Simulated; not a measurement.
# Single-point calculation of LaTlCd

The run: single-point calculation of LaTlCd (6 atoms in the cell). Method and program: DFT PBEsol, scalar-relativistic, plane waves, PAW, no spin polarisation.

The structure derives from a Materials Project entry. Figures and captions count atoms from 1; the log counts them from 0 in places.

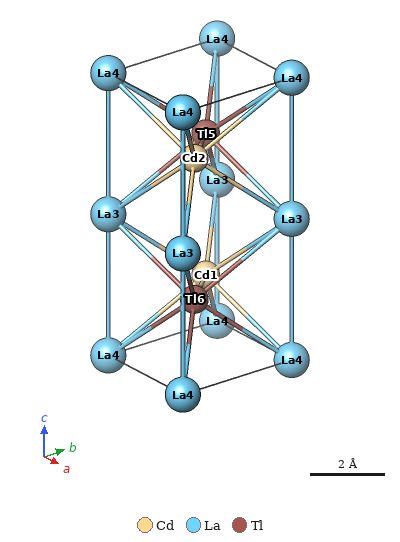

*The structure (ball-and-stick view of the cell of the calculation, seen slightly off an axis; atoms are numbered from 1 in the order of the input). An atom can appear more than once, as a periodic image.*

### Input
```yaml
crystal:
  lattice:
    - [5.01520757, 0.0, 0.0]
    - [-2.50760378, 4.34329716, 0.0]
    - [0.0, 0.0, 7.89003296]
  atoms:
    - { symbol: Cd, position: [0.3333333333, 0.6666666667, 0.25] }
    - { symbol: Cd, position: [0.6666666667, 0.3333333333, 0.75] }
    - { symbol: La, position: [0.0, 0.0, 0.5] }
    - { symbol: La, position: [0.0, 0.0, 0.0] }
    - { symbol: Tl, position: [0.3333333333, 0.6666666667, 0.75] }
    - { symbol: Tl, position: [0.6666666667, 0.3333333333, 0.25] }
basis:
  ecutwfc: 420
kpoints:
  mp_grid: { grid: [6, 6, 2] }
hamiltonian:
  xc: pbesol
scf:
  occupations: { method: gaussian, width: 0.1 }
output:
  forces: true
  stress: true
  eigenvalues: true
```

Launch command:
```bash
dft run input.yaml --threads 8 --pin off --max-ram 14336MiB --backend cpu --events-out ev --progress --plain --runs-dir out
```

### Output
```
Engine: dft, aarch64-unknown-linux-gnu
Pseudopotentials: kind: paw
Pseudopotential: Cd, paw, valence charge 20, recommended cutoff 420 eV (normal), Cd.paw
Pseudopotential: La, paw, valence charge 11, recommended cutoff 420 eV (normal), La.paw
Pseudopotential: Tl, paw, valence charge 13, recommended cutoff 420 eV (normal), Tl.paw
Functional definition: PBEsol
  exchange = pbesol_x
  correlation = pbesol_c
Crystal: 6 atoms, lattice volume = 171.865 Å³
Basis set: ecut = 420 eV, 3417 PW (Γ), exchange–correlation on 72×72×108 points (8 copies of the dense FFT grid, shifted against one another)
Bands: 53, of which v1, the nominal top of the filled ones, is band 44 counted from 1 (43 counted from 0)
Symmetry: 24 space group operations
Space group: P63/mmc (ITA 194), of the structure as read, at distance tolerance 5.6e-5 Å
k-points: 14 of 72
Non-local potential: Cd, projectors of the file, l = 0: 3, l = 1: 2, l = 2: 2, l = 3: 1
Non-local potential: La, projectors of the file, l = 0: 3, l = 1: 2, l = 2: 2, l = 3: 3
Non-local potential: Tl, projectors of the file, l = 0: 2, l = 1: 2, l = 2: 2, l = 3: 1
PAW form: soft (Blöchl's): semilocal exchange-correlation on the pseudo side does not see the compensation charge
PAW frozen core: Cd, regenerated for the run's functional, and the local potential with it (the file was generated under x = pbe(κ = 0.804, μ = 0.2195149727645171), c = pbe(β = 0.06672455060314922))
PAW frozen core: La, regenerated for the run's functional, and the local potential with it (the file was generated under x = pbe(κ = 0.804, μ = 0.2195149727645171), c = pbe(β = 0.06672455060314922))
PAW frozen core: Tl, regenerated for the run's functional, and the local potential with it (the file was generated under x = pbe(κ = 0.804, μ = 0.2195149727645171), c = pbe(β = 0.06672455060314922))
PAW one-centre angular grid: Cd, 590 points (default); XC on 64 Gauss nodes
PAW one-centre angular grid: La, 590 points (default); XC on 64 Gauss nodes
PAW one-centre angular grid: Tl, 590 points (default); XC on 64 Gauss nodes
Initial density: superposition of atomic densities (neutral atoms: chi_scale 0, normalization atom), corrected by the library's trained network
Initial wavefunctions: pseudopotential atomic-orbital guess
Functional: x = pbesol(κ = 0.804, μ = 0.12345679012345678), c = pbesol(β = 0.046)
SCF iter   1: F=—  HF=-51284.388391 eV  |F-HF|=—  |Δ(HF+E_count)|=         —  Δρ=3.48e-3  dr2=2.45e-2  ethr=1.77e-3  ⟨swp⟩=6.6  Hψ=2744  notcnv=0
preconditioner: auto → Kerker (q_TF=auto, 2.440 Å⁻¹)  [metal: Δε(μ)=0.106 eV  Ē_g=10.687 eV  σ=0.100 eV  W_gap=0.48  n_scr=36 (ndim 8)  ℏωp=23.4 eV  f_vac=0.000  D(μ)=4.82/eV (n_scr^D=34)]
SCF iter   2: F=—  HF=-51284.388069 eV  |F-HF|=—  |Δ(HF+E_count)|=   3.23e-4  Δρ=1.78e-3  dr2=9.75e-3  ethr=2.78e-5  ⟨swp⟩=2.1  Hψ=1456  notcnv=0
SCF iter   3: F=—  HF=-51284.385471 eV  |F-HF|=—  |Δ(HF+E_count)|=   2.60e-3  Δρ=5.21e-4  dr2=8.55e-4  ethr=1.11e-5  ⟨swp⟩=2.0  Hψ=840  notcnv=0
SCF iter   4: F=—  HF=-51284.385213 eV  |F-HF|=—  |Δ(HF+E_count)|=   2.58e-4  Δρ=1.70e-4  dr2=7.63e-5  ethr=9.72e-7  ⟨swp⟩=2.1  Hψ=1333  notcnv=0
SCF iter   5: F=—  HF=-51284.385222 eV  |F-HF|=—  |Δ(HF+E_count)|=   8.68e-6  Δρ=6.31e-5  dr2=1.20e-5  ethr=8.67e-8  ⟨swp⟩=2.7  Hψ=1196  notcnv=0
SCF iter   6: F=—  HF=-51284.385219 eV  |F-HF|=—  |Δ(HF+E_count)|=   2.12e-6  Δρ=1.71e-5  dr2=1.00e-6  ethr=1.36e-8  ⟨swp⟩=2.1  Hψ=1107  notcnv=0
SCF iter   7: F=-51284.385219 eV  HF=-51284.385219 eV  |F-HF|=4.03e-8  |Δ(HF+E_count)|=   2.01e-7  Δρ=5.08e-6  dr2=5.60e-8  ethr=1.14e-10  ⟨swp⟩=10.8  Hψ=4312  notcnv=0
SCF 1 converged in 7 iterations: F = -51284.385219 eV  dr2 = 5.60e-8
  greatest PAW one-centre occupation: 1.000 electrons in one spin orbital (limit 2), on the Cd atom at site 1 (counted from 0), in its partial waves of l = 0
SCF converged after 7 iterations
Free energy (F): -51284.385219 eV
Harris-Foulkes:  -51284.385219 eV  (|F-HF|=4.03e-8)
Internal energy: -51284.359699 eV  (E = F + TS)
E sigma→0 (E₀):  -51284.372459 eV
Entropy (-TS):   -0.025521 eV (-4.253 meV/atom)
Fermi energy:    11.651699 eV
--- Per-component energies (eV) ---
  E_band       = -925.516130
  E_kinetic    = 2061.292438
  E_local      = -9897.644765  (includes V_loc(G=0)·N_el)
  E_nonlocal   = 899.804881
  E_hartree    = 4394.802060
  E_xc         = -1083.864725
  E_vxc        = -1020.030413  (∫ρ·V_xc dr)
  E_paw        = -38721.081547  (= ΣΔE_a)
  E_vpaw       = -1758.562886  (= ΣTr[D̂ρ^β])
  E_aug_tail   = 0.000093  (compensation charges beyond the density's cutoff)
  E_ewald      = -8938.767601
  E_core_change = 1.099468  (= ΣΔE_core)
  E_smearing   = -0.025521  (= −TS)
  E_closure    = -0.000000  (closes the sum)
  Σ components = -51284.385219   (vs F -51284.385219, Δ=0.00e0)
--- Forces (eV/Å), atoms counted from 1 ---
  atom   1  Cd    -0.00000000    -0.00000000     0.00000000
  atom   2  Cd     0.00000000     0.00000000     0.00000000
  atom   3  La    -0.00000000    -0.00000000     0.00000000
  atom   4  La    -0.00000000    -0.00000000     0.00000000
  atom   5  Tl    -0.00000000    -0.00000000     0.00000000
  atom   6  Tl     0.00000000     0.00000000     0.00000000
  max |Σ_I F_I| component: 1.85e-17 eV/Å
--- Stress (GPa, compression-positive) ---
       -2.627612      -0.000000       0.000000
       -0.000000      -2.627612       0.000000
        0.000000       0.000000      -2.426251
  P = ⅓ Tr σ = -2.5605 GPa (-25.605 kbar)
--- Band table (eV; the first three rows and the last of 14) ---
  k-point 0: bands = ["-90.9406", "-90.9405", "-52.0201", "-52.0201", "-52.0201", "-52.0201", "-52.0073", "-52.0073", "-21.4138", "-21.3770", "-5.3805", "-5.0834", "-5.0834", "-5.0186", "-5.0186", "-4.8380", "0.3237", "0.3237", "0.3691", "0.3691", "0.3826", "0.4063", "0.4063", "0.4238", "0.4812", "0.4812", "2.9283", "2.9373", "2.9373", "2.9618", "2.9978", "2.9978", "3.0854", "3.0854", "3.1465", "3.1465", "3.7193", "5.3237", "8.6553", "10.6191", "10.6191", "11.3619", "11.5455", "12.1238", "12.1238", "12.3022", "12.3022", "12.7738", "12.8524", "13.0203", "13.0315", "13.0315", "13.0986"]
  k-point 1: bands = ["-90.9405", "-90.9405", "-52.0201", "-52.0201", "-52.0201", "-52.0201", "-52.0073", "-52.0073", "-21.3955", "-21.3955", "-5.1200", "-5.1200", "-5.0512", "-5.0512", "-5.0512", "-5.0512", "0.3461", "0.3461", "0.3461", "0.3461", "0.4068", "0.4068", "0.4438", "0.4438", "0.4438", "0.4438", "2.9614", "2.9614", "2.9676", "2.9676", "2.9676", "2.9676", "3.1156", "3.1156", "3.1156", "3.1156", "4.3325", "4.3325", "10.5085", "10.5085", "11.2531", "11.2531", "11.2531", "11.2531", "11.8399", "11.8399", "12.6930", "12.6930", "12.6930", "12.6930", "12.8049", "12.8049", "13.2660"]
  k-point 2: bands = ["-90.9405", "-90.9405", "-52.0201", "-52.0201", "-52.0201", "-52.0201", "-52.0073", "-52.0073", "-21.4129", "-21.3764", "-5.3710", "-5.1094", "-5.0863", "-5.0358", "-5.0256", "-4.8389", "0.2999", "0.3178", "0.3390", "0.3546", "0.3996", "0.4143", "0.4261", "0.4363", "0.4689", "0.4773", "2.8534", "2.9508", "2.9835", "3.0315", "3.0478", "3.0694", "3.0912", "3.0933", "3.1219", "3.1472", "3.9359", "5.3763", "9.0270", "9.3470", "10.4352", "10.7231", "11.1601", "11.5070", "12.1811", "12.4296", "12.7092", "12.9168", "12.9817", "13.0125", "13.0231", "13.0983", "13.2046"]
  k-point 13: bands = ["-90.9405", "-90.9405", "-52.0202", "-52.0202", "-52.0201", "-52.0201", "-52.0073", "-52.0073", "-21.3920", "-21.3920", "-5.1145", "-5.1145", "-5.1039", "-5.1039", "-5.0996", "-5.0996", "0.2567", "0.2567", "0.3047", "0.3047", "0.4371", "0.4371", "0.4407", "0.4407", "0.4794", "0.4794", "2.8523", "2.8523", "3.0777", "3.0777", "3.1359", "3.1359", "3.1464", "3.1464", "3.2354", "3.2354", "5.5265", "5.5265", "7.5529", "7.5529", "9.8779", "9.8779", "11.5478", "11.5478", "11.9396", "11.9396", "12.9161", "12.9161", "13.1351", "13.1351", "13.1468", "13.1468", "13.2295"]
```

### Key numbers

```json
{"quantity": "outcome", "value": "converged"}
{"quantity": "space group (tolerance 0.01 Å)", "value": "P6₃/mmc (194)"}
{"quantity": "electrons treated", "value": "88"}
{"quantity": "free energy", "value": "−51284.3852 eV"}
{"quantity": "Fermi energy", "value": "11.652 eV"}
{"quantity": "gap on the k-point mesh", "value": "none (metallic)"}
{"quantity": "pressure", "value": "−2.56 GPa"}
{"quantity": "largest force (length of the vector)", "value": "under 0.001 eV/Å"}
{"quantity": "hardware", "value": "8 threads of Arm Neoverse V1, 24 GiB of memory available, shared host"}
{"quantity": "wall time", "value": "1.4 s (CPU time 9.4 s)"}
{"quantity": "peak memory", "value": "0.78 GiB"}
```

### Remarks

Spin–orbit coupling is left out, which matters for Tl.
